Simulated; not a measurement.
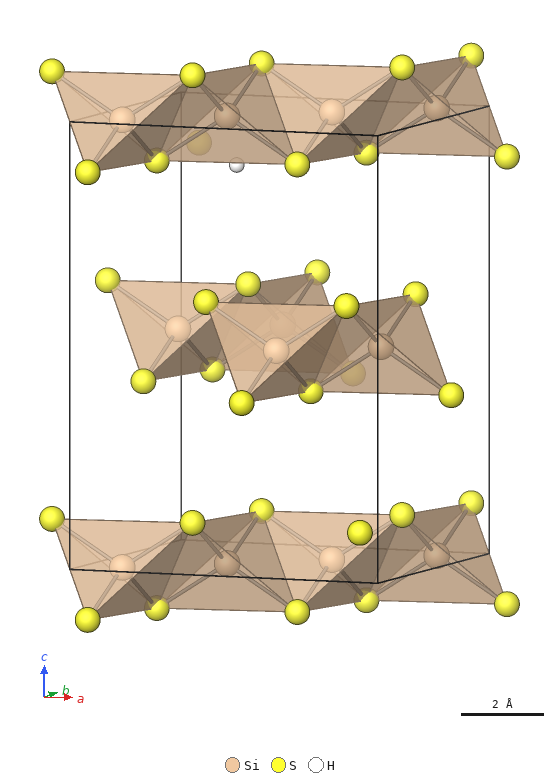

*The structure as given in the input (polyhedral view of the cell of the calculation, seen at an oblique angle; polyhedra are completed across the faces of the cell).*

## Run report: Si$_{8}$HS$_{16}$, geometry relaxation (part 1 of 3)

- system: Si$_{8}$HS$_{16}$ (defect cell, 25 atoms in the cell)
- method: DFT PBE, scalar-relativistic, plane waves, PAW, spin-polarised

The structure derives from a Materials Project entry. It belongs to a series of runs on one base structure; here: H interstitial, charge +0, atoms relaxed.

Input
```yaml
crystal:
  lattice:
    - [6.3694095338, 0.0, 5.5926732788]
    - [-6.3694095338, 0.0, 5.5926732788]
    - [0.0, -11.0875937416, 0.0]
  atoms:
    - { symbol: Si, position: [0.375, 0.875, 0.5] }
    - { symbol: Si, position: [0.375, 0.375, 0.0] }
    - { symbol: Si, position: [0.875, 0.375, 0.5] }
    - { symbol: Si, position: [0.875, 0.875, 0.0] }
    - { symbol: Si, position: [0.125, 0.625, 0.5] }
    - { symbol: Si, position: [0.125, 0.125, 0.0] }
    - { symbol: Si, position: [0.625, 0.125, 0.5] }
    - { symbol: Si, position: [0.625, 0.625, 0.0] }
    - { symbol: S, position: [0.4092806841, 0.5907193159, 0.1039721662] }
    - { symbol: S, position: [0.4092806841, 0.0907193159, 0.6039721662] }
    - { symbol: S, position: [0.9092806841, 0.0907193159, 0.1039721662] }
    - { symbol: S, position: [0.9092806841, 0.5907193159, 0.6039721662] }
    - { symbol: S, position: [0.0907193159, 0.4092806841, 0.3960278338] }
    - { symbol: S, position: [0.0907193159, 0.9092806841, 0.8960278338] }
    - { symbol: S, position: [0.5907193159, 0.9092806841, 0.3960278338] }
    - { symbol: S, position: [0.5907193159, 0.4092806841, 0.8960278338] }
    - { symbol: S, position: [0.1592806841, 0.3407193159, 0.8960278338] }
    - { symbol: S, position: [0.1592806841, 0.8407193159, 0.3960278338] }
    - { symbol: S, position: [0.6592806841, 0.8407193159, 0.8960278338] }
    - { symbol: S, position: [0.6592806841, 0.3407193159, 0.3960278338] }
    - { symbol: S, position: [0.3407193159, 0.6592806841, 0.6039721662] }
    - { symbol: S, position: [0.3407193159, 0.1592806841, 0.1039721662] }
    - { symbol: S, position: [0.8407193159, 0.1592806841, 0.6039721662] }
    - { symbol: S, position: [0.8407193159, 0.6592806841, 0.1039721662] }
    - { symbol: H, position: [0.3057368378, 0.6533589735, 0.8698713241], spin: 1.0 }
basis:
  ecutwfc: 420
  xc_grid: 2
kpoints:
  mp_grid: { grid: [2, 2, 2], shift: [0.5, 0.5, 0.5] }
hamiltonian:
  xc: pbe
scf:
  occupations: { method: gaussian, width: 0.02 }
output:
  forces: true
  stress: false
  eigenvalues: true
  populations: true
  write_density: true
  write_potential: true
  elf: true
  volumetric_format: npy
magnetization:
  spin_polarized: true
relax:
  adjacent_minimum: "off"
  f_tol: 0.02
  max_steps: 60
```

Run as:
```bash
dft run input.yaml --threads 4 --pin off --max-ram 8192MiB --backend cpu --events-out ev --progress --plain --runs-dir out
```

The program's output
```
Engine: dft, x86_64-unknown-linux-gnu
Pseudopotentials: kind: paw
Pseudopotential: Si, paw, valence charge 4, recommended cutoff 420 eV (normal), Si.paw
Pseudopotential: S, paw, valence charge 6, recommended cutoff 420 eV (normal), S.paw
Pseudopotential: H, paw, valence charge 1, recommended cutoff 420 eV (normal), H.paw
Functional definition: PBE
  parameter kappa = 0.804
  parameter beta = 0.06672455060314922
  exchange = pbe_x(kappa = kappa, mu = beta*pi^2/3)
  correlation = pbe_c(beta = beta)
Crystal: 25 atoms, lattice volume = 789.925 Å³
Basis set: ecut = 420 eV, 15463 PW (Γ), exchange–correlation on 120×120×150 points (8 copies of the dense FFT grid, shifted against one another)
Bands: 90, of which v1, the nominal top of the filled ones, is band 65 counted from 1 (64 counted from 0)
Symmetry: 1 space group operations
Space group: P1 (ITA 1), of the structure as read, at distance tolerance 9.2e-5 Å
Magnetic group: BNS 1.1 (UNI 1), of the structure as read, at distance tolerance 9.2e-5 Å
k-points: 4 of 8 (time reversal used)
Non-local potential: Si, projectors of the file, l = 0: 2, l = 1: 2, l = 2: 2
Non-local potential: S, projectors of the file, l = 0: 2, l = 1: 2, l = 2: 2
Non-local potential: H, projectors of the file, l = 0: 2, l = 1: 1
PAW form: soft (Blöchl's): semilocal exchange-correlation on the pseudo side does not see the compensation charge
PAW one-centre angular grid: Si, 110 points (default); XC on 64 Gauss nodes
PAW one-centre angular grid: S, 110 points (default); XC on 64 Gauss nodes
PAW one-centre angular grid: H, 110 points (default); XC on 64 Gauss nodes
Starting moments: Σ|m| = 1 μB on 1 of 25 sites
Initial wavefunctions: pseudopotential atomic-orbital guess
Functional: x = pbe(κ = 0.804, μ = 0.2195149727645171), c = pbe(β = 0.06672455060314922)
SCF iter   1: F=—  HF=-19553.107021 eV  |F-HF|=—  |Δ(HF+E_count)|=         —  Δρ=1.82e-2 (↑1.82e-2 ↓1.80e-2)  dr2=1.24e1  dr2_m=3.81e-3  M=1.000 μB ∫|m|=1.019 μB  β_m=1.00  ethr=3.10e-3  ⟨swp⟩=7.2  Hψ=3717  notcnv=0  defer=3
preconditioner: auto → Resta (q_TF=auto, 2.017 Å⁻¹)  ε∞=3.1  [insulator: Δε(μ)=2.989 eV  Ē_g=10.362 eV  σ=0.020 eV  W_gap=1.00  n_scr=112 (ndim 8)  ℏωp=15.0 eV  f_vac=0.115  D(μ)=0.00/eV (n_scr^D=0)  ε∞_Penn≈3.1]
spin=Collinear: Resta preconditioning applied to the charge; magnetization (m = ρ↑ − ρ↓) channel mixes plain (no charge-response kernel on spin).
SCF iter   2: F=—  HF=-19550.797061 eV  |F-HF|=—  |Δ(HF+E_count)|=    2.31e0  Δρ=1.24e-2 (↑1.24e-2 ↓1.23e-2)  dr2=5.37e0  dr2_m=1.35e-3  M=1.000 μB ∫|m|=1.035 μB  β_m=1.00  ethr=3.10e-3  ⟨swp⟩=3.0  Hψ=1334  notcnv=0  defer=126
SCF iter   3: F=—  HF=-19549.357486 eV  |F-HF|=—  |Δ(HF+E_count)|=    1.44e0  Δρ=3.36e-3 (↑3.36e-3 ↓3.33e-3)  dr2=2.61e-1  dr2_m=1.54e-4  M=1.000 μB ∫|m|=1.044 μB  β_m=1.00  ethr=3.10e-3  ⟨swp⟩=3.0  Hψ=1150  notcnv=0  defer=126
SCF iter   4: F=—  HF=-19549.367376 eV  |F-HF|=—  |Δ(HF+E_count)|=   9.89e-3  Δρ=8.79e-4 (↑8.79e-4 ↓8.73e-4)  dr2=2.63e-2  dr2_m=1.25e-5  M=1.000 μB ∫|m|=1.047 μB  β_m=1.00  ethr=2.02e-4  ⟨swp⟩=3.5  Hψ=1178  notcnv=0  defer=164
SCF iter   5: F=—  HF=-19549.377571 eV  |F-HF|=—  |Δ(HF+E_count)|=   1.02e-2  Δρ=3.97e-4 (↑3.97e-4 ↓3.95e-4)  dr2=5.27e-3  dr2_m=5.31e-6  M=1.000 μB ∫|m|=1.048 μB  β_m=1.00  ethr=2.04e-5  ⟨swp⟩=2.5  Hψ=602  notcnv=0  defer=164
SCF iter   6: F=—  HF=-19549.382965 eV  |F-HF|=—  |Δ(HF+E_count)|=   5.39e-3  Δρ=1.84e-4 (↑1.84e-4 ↓1.80e-4)  dr2=9.44e-4  dr2_m=2.20e-6  M=1.000 μB ∫|m|=1.048 μB  β_m=1.00  ethr=4.08e-6  ⟨swp⟩=2.0  Hψ=1057  notcnv=0  defer=164
SCF iter   7: F=—  HF=-19549.384310 eV  |F-HF|=—  |Δ(HF+E_count)|=   1.35e-3  Δρ=3.83e-5 (↑3.83e-5 ↓3.44e-5)  dr2=4.92e-5  dr2_m=3.97e-7  M=1.000 μB ∫|m|=1.047 μB  β_m=0.30  ethr=7.32e-7  ⟨swp⟩=2.0  Hψ=941  notcnv=0  defer=164
Mixer restart at iter 7: flushing history
spin-set hold released at iteration 7 (site moments contracting): the magnetisation degrees of freedom join the quasi-Newton model from the next iteration; the mixer history was flushed
SCF iter   8: F=—  HF=-19549.384350 eV  |F-HF|=—  |Δ(HF+E_count)|=   4.00e-5  Δρ=2.76e-5 (↑2.76e-5 ↓2.46e-5)  dr2=2.30e-5  dr2_m=2.08e-7  M=1.000 μB ∫|m|=1.047 μB  β_m=0.62  ethr=7.75e-9  ⟨swp⟩=22.8  Hψ=8064  notcnv=0
SCF iter   9: F=-19549.384418 eV  HF=-19549.384412 eV  |F-HF|=5.93e-6  |Δ(HF+E_count)|=   6.19e-5  Δρ=6.25e-6 (↑6.25e-6 ↓6.09e-6)  dr2=1.88e-6  dr2_m=5.45e-9  M=1.000 μB ∫|m|=1.047 μB  ethr=7.75e-9  ⟨swp⟩=11.9  Hψ=5719  notcnv=0
SCF 1 converged in 9 iterations: F = -19549.384418 eV  dr2 = 1.88e-6
  greatest PAW one-centre occupation: 0.868 electrons in one spin orbital (limit 2), on the S atom at site 20 (counted from 0), in its partial waves of l = 0
relax step   1: F+E_penalty+E_count = -19549.38441764 eV  Δ(F+E_penalty+E_count) = +0.000e0 eV  max|allowed force component| = 1.123e-1 eV/Å  Δτ_max = 0.0000 Å  (9 SCF iters, dr2 threshold 1.00e-5 eV, accepted)
Initial density: handed on by an earlier stage of this run
Starting moments: Σ|m| = 1 μB on 1 of 25 sites; this step starts from the density that it was given
Initial wavefunctions: those handed on with the density
iter 1 solved again at ethr=1.49e-5 eV; its pass at ethr=3.10e-3 eV (dr2=1.92e-2 eV) is discarded
SCF iter   1: F=—  HF=-19549.391707 eV  |F-HF|=—  |Δ(HF+E_count)|=         —  Δρ=9.63e-4 (↑9.63e-4 ↓9.60e-4)  dr2=2.29e-2  dr2_m=3.15e-5  M=1.000 μB ∫|m|=1.047 μB  β_m=0.30  ethr=1.49e-5  ⟨swp⟩=2.6  Hψ=2542  notcnv=0  defer=160
preconditioner: auto → Resta (q_TF=auto, 2.017 Å⁻¹)  ε∞=3.2  [insulator: Δε(μ)=2.710 eV  Ē_g=10.087 eV  σ=0.020 eV  W_gap=1.00  n_scr=112 (ndim 8)  ℏωp=15.0 eV  f_vac=0.186  D(μ)=0.00/eV (n_scr^D=0)  ε∞_Penn≈3.2]
spin=Collinear: Resta preconditioning applied to the charge; magnetization (m = ρ↑ − ρ↓) channel mixes plain (no charge-response kernel on spin).
SCF iter   2: F=—  HF=-19549.389587 eV  |F-HF|=—  |Δ(HF+E_count)|=   2.12e-3  Δρ=6.55e-4 (↑6.55e-4 ↓6.52e-4)  dr2=8.43e-3  dr2_m=1.63e-5  M=1.000 μB ∫|m|=1.047 μB  β_m=0.55  ethr=1.49e-5  ⟨swp⟩=2.0  Hψ=726  notcnv=0  defer=160
SCF iter   3: F=—  HF=-19549.388995 eV  |F-HF|=—  |Δ(HF+E_count)|=   5.92e-4  Δρ=1.65e-4 (↑1.64e-4 ↓1.65e-4)  dr2=5.07e-4  dr2_m=2.08e-6  M=1.000 μB ∫|m|=1.046 μB  β_m=0.63  ethr=6.53e-6  ⟨swp⟩=2.5  Hψ=1098  notcnv=0  defer=160
SCF iter   4: F=—  HF=-19549.388726 eV  |F-HF|=—  |Δ(HF+E_count)|=   2.69e-4  Δρ=2.19e-5 (↑2.18e-5 ↓2.19e-5)  dr2=1.74e-5  dr2_m=3.14e-7  M=1.000 μB ∫|m|=1.046 μB  β_m=0.75  ethr=3.93e-7  ⟨swp⟩=2.6  Hψ=994  notcnv=0  defer=160
SCF iter   5: F=—  HF=-19549.388738 eV  |F-HF|=—  |Δ(HF+E_count)|=   1.21e-5  Δρ=6.87e-6 (↑6.87e-6 ↓6.71e-6)  dr2=2.05e-6  dr2_m=5.63e-8  M=1.000 μB ∫|m|=1.046 μB  β_m=0.86  ethr=1.35e-8  ⟨swp⟩=2.0  Hψ=864  notcnv=0  defer=160
SCF iter   6: F=-19549.388741 eV  HF=-19549.388740 eV  |F-HF|=1.16e-7  |Δ(HF+E_count)|=   2.30e-6  Δρ=1.87e-6 (↑1.87e-6 ↓1.70e-6)  dr2=1.38e-7  dr2_m=5.49e-9  M=1.000 μB ∫|m|=1.046 μB  ethr=6.11e-10  ⟨swp⟩=20.5  Hψ=6855  notcnv=0
SCF 2 converged in 6 iterations: F = -19549.388741 eV  dr2 = 1.38e-7
relax step   2: F+E_penalty+E_count = -19549.38874056 eV  Δ(F+E_penalty+E_count) = -4.323e-3 eV  max|allowed force component| = 3.001e-2 eV/Å  Δτ_max = 0.0406 Å  (6 SCF iters, dr2 threshold 7.89e-7 eV, accepted)
SCF iter   1: F=—  HF=-19549.400767 eV  |F-HF|=—  |Δ(HF+E_count)|=         —  Δρ=1.77e-3 (↑1.77e-3 ↓1.74e-3)  dr2=7.06e-2  dr2_m=1.93e-4  M=1.000 μB ∫|m|=1.048 μB  β_m=0.30  ethr=7.23e-4  ⟨swp⟩=4.9  Hψ=1614  notcnv=0  defer=160
preconditioner: auto → Resta (q_TF=auto, 2.017 Å⁻¹)  ε∞=3.2  [insulator: Δε(μ)=2.736 eV  Ē_g=10.101 eV  σ=0.020 eV  W_gap=1.00  n_scr=112 (ndim 8)  ℏωp=15.0 eV  f_vac=0.187  D(μ)=0.00/eV (n_scr^D=0)  ε∞_Penn≈3.2]
spin=Collinear: Resta preconditioning applied to the charge; magnetization (m = ρ↑ − ρ↓) channel mixes plain (no charge-response kernel on spin).
SCF iter   2: F=—  HF=-19549.395027 eV  |F-HF|=—  |Δ(HF+E_count)|=   5.74e-3  Δρ=1.28e-3 (↑1.28e-3 ↓1.27e-3)  dr2=3.15e-2  dr2_m=1.03e-4  M=1.000 μB ∫|m|=1.045 μB  β_m=0.63  ethr=5.47e-5  ⟨swp⟩=2.0  Hψ=896  notcnv=0  defer=160
SCF iter   3: F=—  HF=-19549.393178 eV  |F-HF|=—  |Δ(HF+E_count)|=   1.85e-3  Δρ=1.70e-4 (↑1.67e-4 ↓1.70e-4)  dr2=9.39e-4  dr2_m=4.60e-6  M=1.000 μB ∫|m|=1.044 μB  β_m=0.69  ethr=2.44e-5  ⟨swp⟩=2.5  Hψ=912  notcnv=0  defer=160
SCF iter   4: F=—  HF=-19549.393344 eV  |F-HF|=—  |Δ(HF+E_count)|=   1.66e-4  Δρ=7.23e-5 (↑7.23e-5 ↓7.12e-5)  dr2=2.21e-4  dr2_m=1.11e-6  M=1.000 μB ∫|m|=1.044 μB  β_m=0.67  ethr=7.28e-7  ⟨swp⟩=2.0  Hψ=1086  notcnv=0  defer=160
SCF iter   5: F=—  HF=-19549.393358 eV  |F-HF|=—  |Δ(HF+E_count)|=   1.34e-5  Δρ=2.75e-5 (↑2.39e-5 ↓2.75e-5)  dr2=2.16e-5  dr2_m=3.60e-7  M=1.000 μB ∫|m|=1.044 μB  β_m=0.84  ethr=1.71e-7  ⟨swp⟩=2.0  Hψ=892  notcnv=0  defer=160
SCF iter   6: F=—  HF=-19549.393046 eV  |F-HF|=—  |Δ(HF+E_count)|=   3.12e-4  Δρ=5.80e-6 (↑5.80e-6 ↓5.40e-6)  dr2=1.74e-6  dr2_m=2.47e-8  M=1.000 μB ∫|m|=1.044 μB  β_m=0.85  ethr=1.67e-8  ⟨swp⟩=2.0  Hψ=1015  notcnv=0  defer=160
SCF iter   7: F=—  HF=-19549.393047 eV  |F-HF|=—  |Δ(HF+E_count)|=   7.52e-7  Δρ=1.72e-6 (↑1.72e-6 ↓1.71e-6)  dr2=1.56e-7  dr2_m=3.58e-9  M=1.000 μB ∫|m|=1.044 μB  β_m=0.93  ethr=1.35e-9  ⟨swp⟩=2.0  Hψ=913  notcnv=0  defer=160
SCF iter   8: F=-19549.393047 eV  HF=-19549.393047 eV  |F-HF|=1.60e-8  |Δ(HF+E_count)|=   1.23e-7  Δρ=7.85e-7 (↑7.85e-7 ↓7.36e-7)  dr2=3.34e-8  dr2_m=2.06e-10  M=1.000 μB ∫|m|=1.044 μB  ethr=7.75e-11  ⟨swp⟩=20.2  Hψ=6435  notcnv=0
SCF 3 converged in 8 iterations: F = -19549.393047 eV  dr2 = 3.34e-8
relax step   3: F+E_penalty+E_count = -19549.39304667 eV  Δ(F+E_penalty+E_count) = -4.306e-3 eV  max|allowed force component| = 4.533e-2 eV/Å  Δτ_max = 0.1116 Å  (8 SCF iters, accepted)
SCF iter   1: F=—  HF=-19549.394705 eV  |F-HF|=—  |Δ(HF+E_count)|=         —  Δρ=6.96e-4 (↑6.96e-4 ↓6.48e-4)  dr2=9.49e-3  dr2_m=1.05e-4  M=1.000 μB ∫|m|=1.044 μB  β_m=0.30  ethr=1.32e-4  ⟨swp⟩=3.6  Hψ=1699  notcnv=0  defer=162
preconditioner: auto → Resta (q_TF=auto, 2.017 Å⁻¹)  ε∞=3.2  [insulator: Δε(μ)=2.763 eV  Ē_g=10.087 eV  σ=0.020 eV  W_gap=1.00  n_scr=112 (ndim 8)  ℏωp=15.0 eV  f_vac=0.187  D(μ)=0.00/eV (n_scr^D=0)  ε∞_Penn≈3.2]
spin=Collinear: Resta preconditioning applied to the charge; magnetization (m = ρ↑ − ρ↓) channel mixes plain (no charge-response kernel on spin).
SCF iter   2: F=—  HF=-19549.394249 eV  |F-HF|=—  |Δ(HF+E_count)|=   4.57e-4  Δρ=4.90e-4 (↑4.90e-4 ↓4.65e-4)  dr2=4.21e-3  dr2_m=5.40e-5  M=1.000 μB ∫|m|=1.044 μB  β_m=0.61  ethr=7.36e-6  ⟨swp⟩=1.5  Hψ=856  notcnv=0  defer=162
SCF iter   3: F=—  HF=-19549.394409 eV  |F-HF|=—  |Δ(HF+E_count)|=   1.60e-4  Δρ=7.35e-5 (↑7.35e-5 ↓7.00e-5)  dr2=1.15e-4  dr2_m=1.49e-6  M=1.000 μB ∫|m|=1.043 μB  β_m=0.66  ethr=3.27e-6  ⟨swp⟩=2.2  Hψ=959  notcnv=0  defer=162
SCF iter   4: F=—  HF=-19549.394482 eV  |F-HF|=—  |Δ(HF+E_count)|=   7.34e-5  Δρ=1.72e-5 (↑1.41e-5 ↓1.72e-5)  dr2=7.91e-6  dr2_m=2.65e-7  M=1.000 μB ∫|m|=1.043 μB  β_m=0.81  ethr=8.90e-8  ⟨swp⟩=2.0  Hψ=1025  notcnv=0  defer=162
SCF iter   5: F=—  HF=-19549.394173 eV  |F-HF|=—  |Δ(HF+E_count)|=   3.09e-4  Δρ=4.67e-6 (↑4.63e-6 ↓4.67e-6)  dr2=1.20e-6  dr2_m=2.17e-8  M=1.000 μB ∫|m|=1.043 μB  β_m=0.83  ethr=6.14e-9  ⟨swp⟩=2.0  Hψ=984  notcnv=0  defer=162
SCF iter   6: F=—  HF=-19549.394174 eV  |F-HF|=—  |Δ(HF+E_count)|=   8.59e-7  Δρ=1.41e-6 (↑1.39e-6 ↓1.41e-6)  dr2=1.11e-7  dr2_m=1.14e-9  M=1.000 μB ∫|m|=1.043 μB  β_m=0.88  ethr=9.33e-10  ⟨swp⟩=2.0  Hψ=941  notcnv=0  defer=162
SCF iter   7: F=-19549.394174 eV  HF=-19549.394174 eV  |F-HF|=4.76e-9  |Δ(HF+E_count)|=   6.06e-8  Δρ=4.34e-7 (↑4.34e-7 ↓4.22e-7)  dr2=1.16e-8  dr2_m=8.85e-11  M=1.000 μB ∫|m|=1.043 μB  ethr=7.75e-11  ⟨swp⟩=18.4  Hψ=5987  notcnv=0
SCF 4 converged in 7 iterations: F = -19549.394174 eV  dr2 = 1.16e-8
relax step   4: F+E_penalty+E_count = -19549.39417401 eV  Δ(F+E_penalty+E_count) = -1.127e-3 eV  max|allowed force component| = 5.090e-2 eV/Å  Δτ_max = 0.0949 Å  (7 SCF iters, accepted)
SCF iter   1: F=—  HF=-19549.398163 eV  |F-HF|=—  |Δ(HF+E_count)|=         —  Δρ=7.13e-4 (↑7.13e-4 ↓7.04e-4)  dr2=1.05e-2  dr2_m=1.24e-5  M=1.000 μB ∫|m|=1.043 μB  β_m=0.30  ethr=5.95e-5  ⟨swp⟩=5.0  Hψ=1902  notcnv=0  defer=162
preconditioner: auto → Resta (q_TF=auto, 2.017 Å⁻¹)  ε∞=3.2  [insulator: Δε(μ)=2.771 eV  Ē_g=10.088 eV  σ=0.020 eV  W_gap=1.00  n_scr=112 (ndim 8)  ℏωp=15.0 eV  f_vac=0.186  D(μ)=0.00/eV (n_scr^D=0)  ε∞_Penn≈3.2]
spin=Collinear: Resta preconditioning applied to the charge; magnetization (m = ρ↑ − ρ↓) channel mixes plain (no charge-response kernel on spin).
SCF iter   2: F=—  HF=-19549.397178 eV  |F-HF|=—  |Δ(HF+E_count)|=   9.85e-4  Δρ=5.10e-4 (↑5.10e-4 ↓5.04e-4)  dr2=5.19e-3  dr2_m=6.55e-6  M=1.000 μB ∫|m|=1.043 μB  β_m=0.65  ethr=8.13e-6  ⟨swp⟩=1.0  Hψ=832  notcnv=0  defer=162
SCF iter   3: F=—  HF=-19549.396462 eV  |F-HF|=—  |Δ(HF+E_count)|=   7.16e-4  Δρ=7.35e-5 (↑7.35e-5 ↓7.31e-5)  dr2=2.61e-4  dr2_m=1.23e-7  M=1.000 μB ∫|m|=1.043 μB  β_m=0.62  ethr=4.02e-6  ⟨swp⟩=2.5  Hψ=1078  notcnv=0  defer=162
SCF iter   4: F=—  HF=-19549.396124 eV  |F-HF|=—  |Δ(HF+E_count)|=   3.38e-4  Δρ=2.06e-5 (↑2.05e-5 ↓2.06e-5)  dr2=1.61e-5  dr2_m=3.33e-8  M=1.000 μB ∫|m|=1.043 μB  β_m=0.81  ethr=2.02e-7  ⟨swp⟩=2.0  Hψ=787  notcnv=0  defer=162
SCF iter   5: F=-19549.396136 eV  HF=-19549.396136 eV  |F-HF|=6.51e-7  |Δ(HF+E_count)|=   1.11e-5  Δρ=5.24e-6 (↑5.24e-6 ↓5.19e-6)  dr2=1.79e-6  dr2_m=2.10e-9  M=1.000 μB ∫|m|=1.043 μB  ethr=2.01e-9  ⟨swp⟩=21.8  Hψ=7043  notcnv=0
SCF 5 converged in 5 iterations: F = -19549.396136 eV  dr2 = 1.79e-6
relax step   5: F+E_penalty+E_count = -19549.39613622 eV  Δ(F+E_penalty+E_count) = -1.962e-3 eV  max|allowed force component| = 2.190e-2 eV/Å  Δτ_max = 0.0484 Å  (5 SCF iters, dr2 threshold 2.59e-6 eV, accepted)
```

Cost: the PBE relaxation behind this (25 atoms in its input) needed 2 min on 4 threads of AMD EPYC 7B13 (Zen 3), with a peak memory of 1.8 GiB. The host was shared, so the time is rough. The program was a development build.
